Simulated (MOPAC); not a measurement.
# C2H2O (oxirene): PM6-ORG

Wanted: a structure relaxation of C2H2O (oxirene). 

The results are computed with MOPAC 23.2.5.

10 further runs of the same task are left out: 10 set aside as unsound or not needed.

**The experiment to reproduce.**

From Active Thermochemical Tables, for the gas at 298.15 K: heat of formation 65.9 kcal/mol.

The runs below are set against these values where they give the same quantity.

### 1 The molecule

C2H2O: 5 atoms, total charge 0, spin state singlet. As SMILES, `C1=CO1`. All atoms were displaced at random from a relaxed shape. The run starts from this shape.

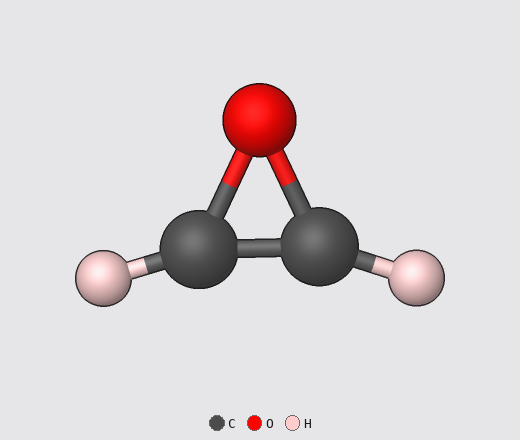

The structure, seen from a chosen angle (carbon dark grey, oxygen red, hydrogen pink).

### 2 A structure relaxation at PM6-ORG

Input file job.mop:

```
PM6-ORG GNORM=0.05 EF MULLIK DISP GRADIENTS CYCLES=300 AUX(PRECISION=9) THREADS=1
C2H2O, PM6-ORG

C     -0.560282 +1    -0.178457 +1    -0.258991 +1
C      0.462078 +1     0.433800 +1     0.166050 +1
O      0.403307 +1    -1.055120 +1     0.464615 +1
H     -1.493150 +1    -0.364718 +1    -0.767735 +1
H      1.167049 +1     1.168202 +1     0.429399 +1
```

Started as:

```console
$ mopac job.mop
```

job.out:

```text
MOPAC v23.2.5
PM6-ORG CALCULATION RESULTS
[...]
 *  GNORM      - EXIT WHEN GRADIENT NORM DROPS BELOW 0.050
[...]
           Empirical Formula: C2 H2 O  =     5 atoms
      MOLECULAR POINT GROUP   :   Cs
[...]
 CYCLE:     1 TIME:   0.008 TIME LEFT:  2.00D  GRAD.:   288.966 HEAT:  58.00041
[...]
 CYCLE:    14 TIME:   0.000 TIME LEFT:  2.00D  GRAD.:     0.026 HEAT:  47.40750
[...]
     SCF FIELD WAS ACHIEVED
[...]
     *    WARNING - An energy term is incorrect or missing!
     *    FINAL HEAT OF FORMATION     =     47.40750 KCAL/MOL
     *    SUM OF CONTRIBUTIONS TO HoF =     47.28289 KCAL/MOL
     *                     DIFFERENCE =      0.12461 KCAL/MOL
          TOTAL ENERGY            =       -561.74151 EV
          ELECTRONIC ENERGY       =      -1321.93315 EV
          CORE-CORE REPULSION     =        760.19164 EV
          COSMO AREA              =         75.17 SQUARE ANGSTROMS
          COSMO VOLUME            =         57.72 CUBIC ANGSTROMS
          GRADIENT NORM           =          0.02621          =       0.01172 PER ATOM
          IONIZATION POTENTIAL    =          9.342912 EV
          HOMO LUMO ENERGIES (EV) =         -9.343  0.811
          NO. OF FILLED LEVELS    =          8
          MOLECULAR WEIGHT        =         42.0372         POINT GROUP:  Cs
[...]
                             CARTESIAN COORDINATES
   1    C       -0.578241335    -0.204377991    -0.273078683
   2    C        0.489561659     0.415977337     0.195427634
   3    O        0.390978907    -1.011140426     0.448024232
   4    H       -1.499623220    -0.391472312    -0.752193088
   5    H        1.189761303     1.170738686     0.427176191
           Empirical Formula: C2 H2 O  =     5 atoms
      MOLECULAR POINT GROUP   :   Cs
[...]
              NET ATOMIC CHARGES AND DIPOLE CONTRIBUTIONS
  ATOM NO.   TYPE          CHARGE      No. of ELECS.   s-Pop       p-Pop
    1          C           0.121506        3.8785     1.04520     2.83329
    2          C           0.121512        3.8785     1.04522     2.83327
    3          O          -0.469749        6.4697     1.95891     4.51084
    4          H           0.113357        0.8866     0.88664
    5          H           0.113373        0.8866     0.88663
 DIPOLE           X         Y         Z       TOTAL
 POINT-CHG.    -1.103     2.829    -1.233     3.277
 HYBRID         0.244    -0.625     0.272     0.724
 SUM           -0.859     2.204    -0.961     2.553
[...]
 * JOB ENDED NORMALLY *
[...]
```

It took 0.06 s on 1 thread of Arm Neoverse N1, shared host.

Step by step:

```csv
step,energy from the first frame kept (eV),largest force (eV/Å)
0,0.0000,9.0472
1,-0.3259,4.6996
2,-0.4395,1.2603
3,-0.4553,0.5280
4,-0.4564,0.9897
5,-0.4586,0.1168
6,-0.4589,0.0955
7,-0.4592,0.1079
8,-0.4593,0.0217
9,-0.4593,0.0274
10,-0.4593,0.0175
11,-0.4594,0.0051
12,-0.4594,0.0034
13,-0.4594,0.0008
```

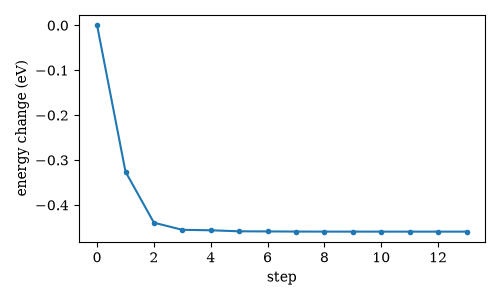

Energy along the run.

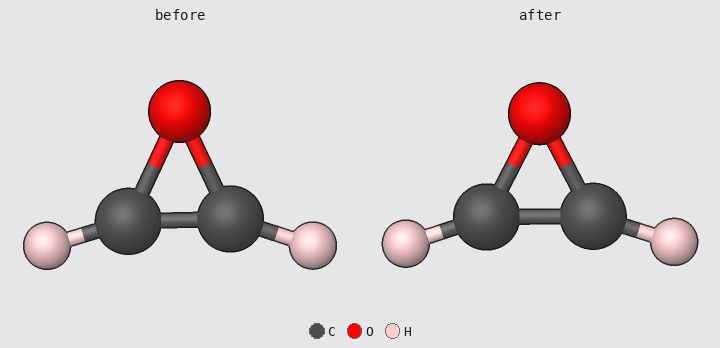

Before and after, at one scale.

After the run. Bond lengths: C1–C2 1.321 Å, C1–O3 1.453 Å, C2–O3 1.453 Å, C1–H4 1.055 Å, C2–H5 1.055 Å. Angles: C1–C2–O3 63.0°, C2–C1–O3 63.0°, C1–O3–C2 54.1°, C1–C2–H5 161.8°, O3–C2–H5 135.2°, C2–C1–H4 161.8°, O3–C1–H4 135.2°.

### 3 Outcome

Level: PM6-ORG.

| quantity | value |
| --- | --- |
| total energy at the end | -20.64362 Eh |
| dipole moment | 2.55 D |
| HOMO energy | -9.34 eV |
| LUMO energy | 0.81 eV |
| HOMO–LUMO gap | 10.15 eV |
| dispersion energy | -8.87 kJ/mol |
| heat of formation | 47.4 kcal/mol |

In words: At the final geometry: Bond lengths: C1–C2 1.321 Å, C1–O3 1.453 Å, C2–O3 1.453 Å, C1–H4 1.055 Å, C2–H5 1.055 Å. Angles: C1–C2–O3 63.0°, C2–C1–O3 63.0°, C1–O3–C2 54.1°, C1–C2–H5 161.8°, O3–C2–H5 135.2°, C2–C1–H4 161.8°, O3–C1–H4 135.2°. The optimisation took 13 steps and changed the energy by -0.459 eV. The measured heat of formation at 298 K is 65.9 kcal/mol (Active Thermochemical Tables); the method is off by -18.5 kcal/mol.
